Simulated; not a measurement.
# F_N in AlN (F-43m), charge +1

Wanted: the geometry of F_N at charge +1 in AlN (F-43m), and the states that it brings. We take a cell of 54 host atoms with 1 N taken out and 1 F put in.

Method: plane-wave PAW DFT, r2SCAN and PBEsol; relaxation and single points of a defect supercell at fixed charge in a uniform background.

## (1) The starting structure

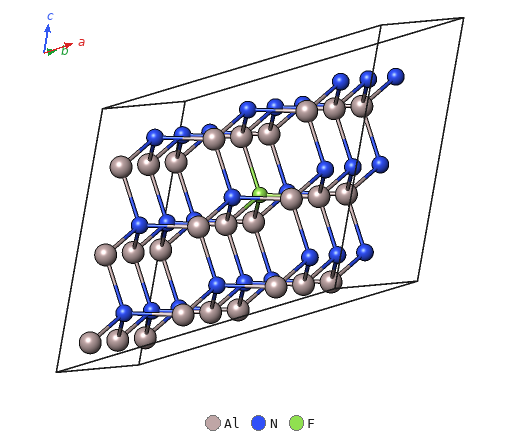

The cell as given, slightly off an axis (aluminium light grey, nitrogen blue, fluorine green).

The cell holds 54 atoms: 27 Al, 26 N and 1 F. Cell: a = 9.270 Å, b = 9.270 Å, c = 9.270 Å, α = 60.0°, β = 60.0°, γ = 60.0°. It derives from AlN (space group F-43m). Nearest the centre at fractional (0.417, 0.417, 0.417): F28 at 0.00 Å, Al27 at 1.89 Å, Al29 at 1.89 Å, Al33 at 1.89 Å, Al45 at 1.89 Å, N16 at 3.09 Å, N24 at 3.09 Å, N12 at 3.09 Å. The cell carries charge +1.

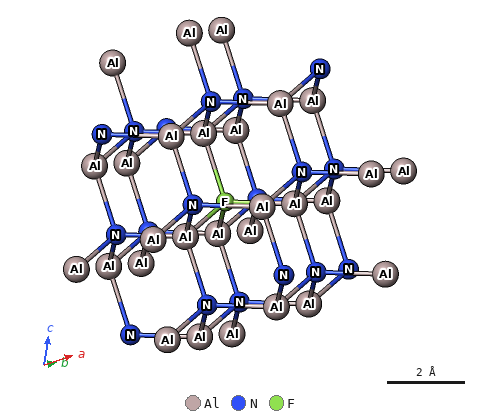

The atoms within 5 Å of the centre.

Structure file:

```xyz
54
Lattice="0.0000 6.5546 6.5546 6.5546 0.0000 6.5546 6.5546 6.5546 0.0000" Properties=species:S:1:pos:R:3 pbc="T T T"
Al    0.0000    0.0000    0.0000
N     1.0924    1.0924    1.0924
Al    2.1849    2.1849    0.0000
N     3.2773    3.2773    1.0924
Al    4.3698    4.3698    0.0000
N     5.4622    5.4622    1.0924
Al    2.1849    0.0000    2.1849
N     3.2773    1.0924    3.2773
Al    4.3698    2.1849    2.1849
N     5.4622    3.2773    3.2773
Al    6.5546    4.3698    2.1849
N     7.6471    5.4622    3.2773
Al    4.3698    0.0000    4.3698
N     5.4622    1.0924    5.4622
Al    6.5546    2.1849    4.3698
N     7.6471    3.2773    5.4622
Al    8.7395    4.3698    4.3698
N     9.8320    5.4622    5.4622
Al    0.0000    2.1849    2.1849
N     1.0924    3.2773    3.2773
Al    2.1849    4.3698    2.1849
N     3.2773    5.4622    3.2773
Al    4.3698    6.5546    2.1849
N     5.4622    7.6471    3.2773
Al    2.1849    2.1849    4.3698
N     3.2773    3.2773    5.4622
Al    4.3698    4.3698    4.3698
F     5.4622    5.4622    5.4622
Al    6.5546    6.5546    4.3698
N     7.6471    7.6471    5.4622
Al    4.3698    2.1849    6.5546
N     5.4622    3.2773    7.6471
Al    6.5546    4.3698    6.5546
N     7.6471    5.4622    7.6471
Al    8.7395    6.5546    6.5546
N     9.8320    7.6471    7.6471
Al    0.0000    4.3698    4.3698
N     1.0924    5.4622    5.4622
Al    2.1849    6.5546    4.3698
N     3.2773    7.6471    5.4622
Al    4.3698    8.7395    4.3698
N     5.4622    9.8320    5.4622
Al    2.1849    4.3698    6.5546
N     3.2773    5.4622    7.6471
Al    4.3698    6.5546    6.5546
N     5.4622    7.6471    7.6471
Al    6.5546    8.7395    6.5546
N     7.6471    9.8320    7.6471
Al    4.3698    4.3698    8.7395
N     5.4622    5.4622    9.8320
Al    6.5546    6.5546    8.7395
N     7.6471    7.6471    9.8320
Al    8.7395    8.7395    8.7395
N     9.8320    9.8320    9.8320
```

Known beforehand: the electronic dielectric constant, 4.64, and the static one, 8.52, computed on the host (DFPT, PBEsol, on the r2SCAN cell), and a cell off the functional's own equilibrium shifts the ionic part.

The cell's shortest repeat is 9.3 Å.

The total moment is held at 1 μB.

## (2) Geometry, r2SCAN

Random displacements of about 0.05 Å break the site symmetry at the start, so that the relaxation can reach a distorted minimum if there is one. Forces are taken at one point at (¼, ¼, ¼). The cell holds 1 electron fewer than the neutral one, with a uniform background that keeps it neutral on the whole. The electron count is odd, so at least one spin is unpaired; this run locks the moment at 1 μB.

qp1_M1.relax/input.yaml reads:

```yaml
crystal:
  lattice:
    - [0.0, 6.55463774, 6.55463774]
    - [6.55463774, 0.0, 6.55463774]
    - [6.55463774, 6.55463774, 0.0]
  atoms:
    - { symbol: Al, position: [0.0, 0.0, 0.0] }
    - { symbol: "N", position: [0.08333333, 0.08333333, 0.08333333] }
    - { symbol: Al, position: [0.0, 0.0, 0.33333333] }
    - { symbol: "N", position: [0.08333333, 0.08333333, 0.41666667] }
    - { symbol: Al, position: [0.0, 0.0, 0.66666667] }
    - { symbol: "N", position: [0.08333333, 0.08333333, 0.75] }
    - { symbol: Al, position: [0.0, 0.33333333, 0.0] }
    - { symbol: "N", position: [0.08333333, 0.41666667, 0.08333333] }
    - { symbol: Al, position: [0.0, 0.33333333, 0.33333333] }
    - { symbol: "N", position: [0.08333333, 0.41666667, 0.41666667] }
    - { symbol: Al, position: [0.0, 0.33333333, 0.66666667] }
    - { symbol: "N", position: [0.08333333, 0.41666667, 0.75] }
    - { symbol: Al, position: [0.0, 0.66666667, 0.0] }
    - { symbol: "N", position: [0.08333333, 0.75, 0.08333333] }
    - { symbol: Al, position: [0.0, 0.66666667, 0.33333333] }
    - { symbol: "N", position: [0.08333333, 0.75, 0.41666667] }
    - { symbol: Al, position: [0.0, 0.66666667, 0.66666667] }
    - { symbol: "N", position: [0.08333333, 0.75, 0.75] }
    - { symbol: Al, position: [0.33333333, 0.0, 0.0] }
    - { symbol: "N", position: [0.41666667, 0.08333333, 0.08333333] }
    - { symbol: Al, position: [0.33333333, 0.0, 0.33333333] }
    - { symbol: "N", position: [0.41666667, 0.08333333, 0.41666667] }
    - { symbol: Al, position: [0.33333333, 0.0, 0.66666667] }
    - { symbol: "N", position: [0.41666667, 0.08333333, 0.75] }
    - { symbol: Al, position: [0.33333333, 0.33333333, 0.0] }
    - { symbol: "N", position: [0.41666667, 0.41666667, 0.08333333] }
    - { symbol: Al, position: [0.33333333, 0.33333333, 0.33333333] }
    - { symbol: F, position: [0.41666667, 0.41666667, 0.41666667] }
    - { symbol: Al, position: [0.33333333, 0.33333333, 0.66666667] }
    - { symbol: "N", position: [0.41666667, 0.41666667, 0.75] }
    - { symbol: Al, position: [0.33333333, 0.66666667, 0.0] }
    - { symbol: "N", position: [0.41666667, 0.75, 0.08333333] }
    - { symbol: Al, position: [0.33333333, 0.66666667, 0.33333333] }
    - { symbol: "N", position: [0.41666667, 0.75, 0.41666667] }
    - { symbol: Al, position: [0.33333333, 0.66666667, 0.66666667] }
    - { symbol: "N", position: [0.41666667, 0.75, 0.75] }
    - { symbol: Al, position: [0.66666667, 0.0, 0.0] }
    - { symbol: "N", position: [0.75, 0.08333333, 0.08333333] }
    - { symbol: Al, position: [0.66666667, 0.0, 0.33333333] }
    - { symbol: "N", position: [0.75, 0.08333333, 0.41666667] }
    - { symbol: Al, position: [0.66666667, 0.0, 0.66666667] }
    - { symbol: "N", position: [0.75, 0.08333333, 0.75] }
    - { symbol: Al, position: [0.66666667, 0.33333333, 0.0] }
    - { symbol: "N", position: [0.75, 0.41666667, 0.08333333] }
    - { symbol: Al, position: [0.66666667, 0.33333333, 0.33333333] }
    - { symbol: "N", position: [0.75, 0.41666667, 0.41666667] }
    - { symbol: Al, position: [0.66666667, 0.33333333, 0.66666667] }
    - { symbol: "N", position: [0.75, 0.41666667, 0.75] }
    - { symbol: Al, position: [0.66666667, 0.66666667, 0.0] }
    - { symbol: "N", position: [0.75, 0.75, 0.08333333] }
    - { symbol: Al, position: [0.66666667, 0.66666667, 0.33333333] }
    - { symbol: "N", position: [0.75, 0.75, 0.41666667] }
    - { symbol: Al, position: [0.66666667, 0.66666667, 0.66666667] }
    - { symbol: "N", position: [0.75, 0.75, 0.75] }
  host:
    repeats: [3, 3, 3]
    atoms:
      - { symbol: Al, position: [0.0, 0.0, 0.0] }
      - { symbol: "N", position: [0.25, 0.25, 0.25] }
total_charge: 1
basis:
  ecutwfc: 500
  xc_grid: 2
hamiltonian:
  xc: r2scan
kpoints:
  mp_grid: { grid: [1, 1, 1], shift: [0.25, 0.25, 0.25] }
magnetization:
  spin_polarized: true
  initial_magnetization: 1
  spin_locking: { lock_magnetization: hard }
scf:
  occupations: { method: fixed }
  max_iter: 80
output:
  forces: true
  charged_corrections:
    epsilon: 4.64
    static_epsilon: 8.52
    defect_position: [0.416667, 0.416667, 0.416667]
relax:
  f_tol: 0.02
  max_steps: 80
  random_displacement: { amplitude: 0.05, seed: 3290 }
checkpoint:
  write: "../qp1_M1.relax.run"
  compress: false
  write_wavefunctions: true
  write_every: 100000
```

Started as:

```
$ dft run input.yaml --threads 4 --pin off --max-ram 7536MiB --backend cpu --events-out ev --progress --plain --runs-dir out
```

Numbers of over 12 decimals in the logs are rounded to 6 here.

What it wrote:

```text
[... repeated set-up lines and file paths are left out, and long positions are rounded to six places ...]
Warning: This run holds its total moment fixed (magnetization.spin_locking.lock_magnetization: hard) and mixes its density by anderson or broyden (scf.mixing.algorithm, typed or taken by auto). [...]
Engine: dft, aarch64-unknown-linux-gnu
Pseudopotentials: kind: paw
Pseudopotential: Al, paw, valence charge 3, recommended cutoff 500 eV (meta_gga), Al.paw
Pseudopotential: N, paw, valence charge 5, recommended cutoff 500 eV (meta_gga), N.paw
Pseudopotential: F, paw, valence charge 7, recommended cutoff 500 eV (meta_gga), F.paw
Functional definition: r2SCAN
  parameter k0 = 0.174
  parameter k1 = 0.065
  parameter a1 = 4.9479
  exchange = r2scan_x(k0 = k0, k1 = k1, a1 = a1)
  correlation = r2scan_c
Crystal: 54 atoms, lattice volume = 563.217 Å³
Basis set: ecut = 500 eV, 14331 PW (Γ), exchange–correlation on 144×144×144 points (8 copies of the dense FFT grid, shifted against one another)
Bands: 163, of which v1, the nominal top of the filled ones, is band 109 counted from 1 (108 counted from 0)
Symmetry: 1 space group operations
k-points: 1
Non-local potential: Al, projectors of the file, l = 0: 2, l = 1: 2, l = 2: 1
Non-local potential: N, projectors of the file, l = 0: 2, l = 1: 2, l = 2: 1
Non-local potential: F, projectors of the file, l = 0: 2, l = 1: 2, l = 2: 1
PAW form: soft (Blöchl's): semilocal exchange-correlation on the pseudo side does not see the compensation charge
PAW frozen core: Al, regenerated for the run's functional (the file was generated under x = pbe(κ = 0.804, μ = 0.219515), c = pbe(β = 0.066725))
PAW frozen core: N, regenerated for the run's functional (the file was generated under x = pbe(κ = 0.804, μ = 0.219515), c = pbe(β = 0.066725))
PAW frozen core: F, regenerated for the run's functional (the file was generated under x = pbe(κ = 0.804, μ = 0.219515), c = pbe(β = 0.066725))
PAW one-centre angular grid: Al, 302 points (default); XC on 160 Gauss nodes
PAW one-centre angular grid: N, 302 points (default); XC on 160 Gauss nodes
PAW one-centre angular grid: F, 302 points (default); XC on 160 Gauss nodes
Initial density: superposition of atomic densities (chi_scale 0.1, normalization cell, long waves kept (reshape's long-wave potential 0.46 eV rms))
Starting moments: Σ|m| = 1 μB on 54 of 54 sites
Initial wavefunctions: pseudopotential atomic-orbital guess
Functional: x = r2scan, c = r2scan; τ floored in thin density (d = 2e-4 eV/Å³)
SCF iter   1: F=—  HF=-25541.255205 eV  |F-HF|=—  |Δ(HF+E_count)|=         —  Δρ=8.02e-2 (↑8.01e-2 ↓8.02e-2)  dr2=2.00e2  dr2_τ=4.42e0  dr2_m=3.77e-3  M=1.000 μB ∫|m|=1.001 μB  β_m=1.20  ethr=3.10e-3  ⟨swp⟩=5.0  Hψ=1068  notcnv=0  defer=102
preconditioner: auto → Resta (q_TF=auto, 2.327 Å⁻¹)  ε∞=3.2  [insulator: Δε(μ)=0.813 eV  Ē_g=15.446 eV  n_scr=112 (ndim 8)  ℏωp=23.0 eV  f_vac=0.000  ε∞_Penn≈3.2]
spin=Collinear: Resta preconditioning applied to the charge; magnetization (m = ρ↑ − ρ↓) channel mixes plain (no charge-response kernel on spin).
SCF iter   2: F=—  HF=-25500.514602 eV  |F-HF|=—  |Δ(HF+E_count)|=    4.07e1  Δρ=3.71e-2 (↑3.70e-2 ↓3.71e-2)  dr2=4.94e1  dr2_τ=4.54e-1  dr2_m=6.67e-3  M=1.000 μB ∫|m|=1.063 μB  β_m=1.20  ethr=3.10e-3  ⟨swp⟩=3.5  Hψ=744  notcnv=0  defer=102  κ⁻¹=1.0e0(r=1)
SCF iter   3: F=—  HF=-25492.460968 eV  |F-HF|=—  |Δ(HF+E_count)|=    8.05e0  Δρ=1.97e-2 (↑1.97e-2 ↓1.95e-2)  dr2=7.08e0  dr2_τ=7.59e-2  dr2_m=3.04e-3  M=1.000 μB ∫|m|=1.155 μB  β_m=1.20  ethr=3.10e-3  ⟨swp⟩=3.0  Hψ=582  notcnv=0  defer=102  κ⁻¹=7.2e-2(r=2)
SCF iter   4: F=—  HF=-25492.564771 eV  |F-HF|=—  |Δ(HF+E_count)|=   1.04e-1  Δρ=1.31e-2 (↑1.31e-2 ↓1.30e-2)  dr2=2.20e0  dr2_τ=2.98e-2  dr2_m=4.21e-4  M=1.000 μB ∫|m|=1.126 μB  β_m=1.20  ethr=3.10e-3  ⟨swp⟩=3.0  Hψ=467  notcnv=0  defer=103  κ⁻¹=5.7e-3(r=3)
SCF iter   5: F=—  HF=-25492.532240 eV  |F-HF|=—  |Δ(HF+E_count)|=   3.25e-2  Δρ=2.69e-3 (↑2.28e-3 ↓2.69e-3)  dr2=1.01e-1  dr2_τ=1.69e-3  dr2_m=9.89e-4  M=1.000 μB ∫|m|=1.088 μB  β_m=1.20  ethr=1.01e-3  ⟨swp⟩=3.5  Hψ=523  notcnv=0  defer=102  κ⁻¹=5.1e-4(r=4)
SCF iter   6: F=—  HF=-25492.543107 eV  |F-HF|=—  |Δ(HF+E_count)|=   1.09e-2  Δρ=1.18e-3 (↑1.18e-3 ↓1.11e-3)  dr2=2.20e-2  dr2_τ=3.03e-4  dr2_m=1.11e-4  M=1.000 μB ∫|m|=1.094 μB  β_m=1.20  ethr=4.67e-5  ⟨swp⟩=2.5  Hψ=452  notcnv=0  defer=105  κ⁻¹=1.2e-4(r=5)
SCF iter   7: F=—  HF=-25492.546390 eV  |F-HF|=—  |Δ(HF+E_count)|=   3.28e-3  Δρ=5.80e-4 (↑5.76e-4 ↓5.80e-4)  dr2=4.75e-3  dr2_τ=7.45e-5  dr2_m=5.01e-5  M=1.000 μB ∫|m|=1.094 μB  β_m=1.20  ethr=1.01e-5  ⟨swp⟩=3.5  Hψ=455  notcnv=0  defer=105  κ⁻¹=2.9e-5(r=6)
SCF iter   8: F=—  HF=-25492.547715 eV  |F-HF|=—  |Δ(HF+E_count)|=   1.33e-3  Δρ=2.20e-4 (↑2.15e-4 ↓2.20e-4)  dr2=6.63e-4  dr2_τ=1.03e-5  dr2_m=9.00e-6  M=1.000 μB ∫|m|=1.089 μB  β_m=1.20  ethr=2.19e-6  ⟨swp⟩=2.0  Hψ=491  notcnv=0  defer=105  κ⁻¹=6.0e-6(r=7)
SCF iter   9: F=—  HF=-25492.547940 eV  |F-HF|=—  |Δ(HF+E_count)|=   2.25e-4  Δρ=9.64e-5 (↑9.52e-5 ↓9.64e-5)  dr2=1.71e-4  dr2_τ=1.87e-6  dr2_m=8.76e-7  M=1.000 μB ∫|m|=1.089 μB  β_m=1.20  ethr=3.05e-7  ⟨swp⟩=2.0  Hψ=371  notcnv=0  defer=105  κ⁻¹=7.7e-7(r=8)
[...]
relax step   8: F+E_penalty+E_count = -25495.64648069 eV  Δ(F+E_penalty+E_count) = -7.770e-4 eV  max|allowed force component| = 5.052e-2 eV/Å  Δτ_max = 0.0145 Å  (7 SCF iters, dr2 threshold 6.36e-7 eV, accepted)
[...]
relax step   9: F+E_penalty+E_count = -25495.64676330 eV  Δ(F+E_penalty+E_count) = -2.826e-4 eV  max|allowed force component| = 9.500e-3 eV/Å  Δτ_max = 0.0059 Å  (7 SCF iters, accepted)
NSCF: frozen V_eff on 1 k-points
the band table was solved once a step of the walk had ended and its energy, with any forces and stress, was formed, with the checks that follow a solve (1929 applications of the Hamiltonian). They found nothing against the state; [...]
iter 1 solved again at ethr=7.55e-12 eV; its pass at ethr=3.10e-3 eV (dr2=1.64e-8 eV) is discarded
SCF iter   1: F=—  HF=-25495.646763 eV  |F-HF|=—  |Δ(HF+E_count)|=         —  Δρ=1.25e-6 (↑1.25e-6 ↓1.24e-6)  dr2=1.64e-8  dr2_τ=4.71e-10  dr2_m=1.77e-10  M=1.000 μB ∫|m|=1.076 μB  β_m=1.20  ethr=7.55e-12  ⟨swp⟩=1.0  Hψ=910  notcnv=0
SCF iter   2: F=-25495.646763 eV  HF=-25495.646763 eV  |F-HF|=4.61e-9  |Δ(HF+E_count)|=   4.19e-9  Δρ=8.99e-7 (↑8.98e-7 ↓8.99e-7)  dr2=8.81e-9  dr2_τ=2.14e-10  dr2_m=6.14e-12  M=1.000 μB ∫|m|=1.076 μB  ethr=7.55e-12  ⟨swp⟩=2.5  Hψ=552  notcnv=0
SCF 10 converged in 2 iterations: F = -25495.646763 eV  dr2 = 8.81e-9
NSCF: frozen V_eff on 1 k-points
the band table was solved once a step of the walk had ended and its energy, with any forces and stress, was formed, with the checks that follow a solve (1285 applications of the Hamiltonian). They found nothing against the state; [...]
SCF converged after 2 iterations
Stability not checked: this state was not tested for a lower state beside it, because the mixer in use, unlike msr1, does not test its closes by its own steps (another_mixer; see scf.mixing.algorithm and scf.lower_state_search)
Magnetization: 1.0000 μB (109.0000 up, 108.0000 down)
Absolute magnetization: 1.0823 μB (∫|ρ↑−ρ↓|, with the PAW one-centre terms)
Spin contamination: 0.0037 ħ² per cell (⟨S²⟩ above its minimum at these occupations)
Per-site moments (μB) at R_I (Å): [(0.000221062, 0.778903), (0.000773921, 0.778279), (0.00124186, 0.778279), [... 51 left out ...]
Free energy (F): -25495.646763 eV
Harris-Foulkes:  -25495.646763 eV  (|F-HF|=4.61e-9)
Internal energy: -25495.646763 eV  (E = F + TS)
E sigma→0 (E₀):  -25495.646763 eV
Fermi energy:    9.553060 (↑ 9.553060, ↓ 6.714452) eV
--- Per-component energies (eV) ---
  E_band       = 271.880405
  E_kinetic    = 4409.510121
  E_local      = -6516.694404  (includes V_loc(G=0)·N_el)
  E_nonlocal   = 1491.672182
  E_hartree    = 2316.679225
  E_xc         = -2679.534924
  E_vxc        = -3235.772722  (∫ρ·V_xc dr)
  E_paw        = -16341.311273  (= ΣΔE_a)
  E_vpaw       = -685.666017  (= ΣTr[D̂ρ^β])
  E_aug_tail   = 0.001475  (compensation charges beyond the density's cutoff)
  E_vtau       = 175.471308  (kinetic-family band-sum trace: ∫τ·v_τ [+ j·A + Jᵃ·Aᵃ] dr)
  E_ewald      = -8173.546177
  E_core_change = -2.422988  (= ΣΔE_core)
  E_smearing   = -0.000000  (= −TS)
  E_closure    = -0.000000  (closes the sum)
  E_deformation_potential = 17.163931  (in the stress; not in F)
  Σ components = -25495.646763   (vs F -25495.646763, Δ=0.00e0)
--- Forces (eV/Å), atoms counted from 1 ---
  atom   1  Al     0.00067449    -0.00000284    -0.00106029
  atom   2  N      0.00047679     0.00075467    -0.00232877
  [... 9 atoms left out ...]
  atom  12  N      0.00092439     0.00229987     0.00001787
  [... 3 atoms left out ...]
  atom  16  N     -0.00205382     0.00213264     0.00242996
  [... 7 atoms left out ...]
  atom  24  N      0.00190907    -0.00104755    -0.00014561
  [... 2 atoms left out ...]
  atom  27  Al     0.00203046    -0.00617110    -0.00876074
  atom  28  F      0.00914518     0.00988118     0.00006293
  atom  29  Al     0.00579884    -0.00257084    -0.00255632
  atom  30  N      0.00157095     0.00055471    -0.00256805
  [... 1 atom left out ...]
  atom  32  N      0.00152674     0.00079865    -0.00331095
  atom  33  Al     0.00147946    -0.00649760    -0.00095496
  [... 11 atoms left out ...]
  atom  45  Al    -0.00420104    -0.00069184     0.00808051
  [... 9 atoms left out ...]
  max |Σ_I F_I| component: 4.19e-2 eV/Å
--- Charged-cell corrections in eV (Makov–Payne, q = +1.000 e, ε = 8.520) ---
  F (periodic)     = -25495.646763  (uncorrected; the corrections below are reported, never added to it)
  E_corr1          = +0.295549  (monopole, q²α_M/2εL)
  F Makov-Payne    = -25495.351214  (F + E_corr1; no measured alignment; for a localised charge, not one spread in a band: unchecked)
  no potential alignment in this run, which stands beside a crystal: run the host's input off dft write-host-input, and read the two finished runs by dft place-levels (neither reads a slab, a wire or a sheet, whose cell leaves a vacuum)
--- Band table (eV) ---
  k-point 0 ↑: bands = ["-20.0315", "-8.8542", "-8.1501", "-7.8374", [... 155 left out ...] "18.0158", "18.4061", "18.4770", "18.7231"]
  k-point 0 ↓: bands = ["-19.9077", "-8.8389", "-8.1317", "-7.8190", [... 155 left out ...] "18.0692", "18.4975", "18.5437", "18.7628"]
--- Relaxed structure (9 steps of the walk, 9 accepted, 0 SCFs on fresh bases) ---
  F+E_penalty+E_count = -25495.64676330 eV   max|allowed force component| = 9.500e-3 eV/Å
  atoms:
    - { symbol: Al, position: [-0.000375, -0.000303, -6.413889380851243e-5] }
    - { symbol: N, position: [0.083256, 0.083328, 0.084279] }
    [... 9 atoms left out ...]
    - { symbol: N, position: [0.077416, 0.418443, 0.753086] }
    [... 3 atoms left out ...]
    - { symbol: N, position: [0.085689, 0.748242, 0.417108] }
    [... 7 atoms left out ...]
    - { symbol: N, position: [0.418405, 0.077439, 0.753101] }
    [... 2 atoms left out ...]
    - { symbol: Al, position: [0.321188, 0.321180, 0.338547] }
    - { symbol: F, position: [0.458366, 0.458558, 0.379298] }
    - { symbol: Al, position: [0.321220, 0.321211, 0.684859] }
    - { symbol: N, position: [0.414661, 0.414738, 0.747065] }
    [... 1 atom left out ...]
    - { symbol: N, position: [0.417371, 0.751801, 0.081004] }
    - { symbol: Al, position: [0.328458, 0.694925, 0.322183] }
    [... 11 atoms left out ...]
    - { symbol: Al, position: [0.694749, 0.328482, 0.322252] }
    [... 9 atoms left out ...]
```

The job ended after 2.7 min (4 threads of Arm Neoverse V1, shared host; peak memory 1.8 GiB).

(Continued in part 2 of 2.)

[Logs are printed without paths, hosts, clocks, repeated set-up lines and the standing remarks that a program may print on its own settings, such as how far it seeks lower states.]

[Hosts, paths, dates, database ids (printed as entryN), source tags and the programs' standing remarks are cut or masked in the printed files.]

[A defect's name tells the site on which it was built; relaxed atoms can leave that site.]

[For some hosts the program warned that the k-mesh of the response run may be too coarse for force constants and the static dielectric constant; such warnings are not shown here.]
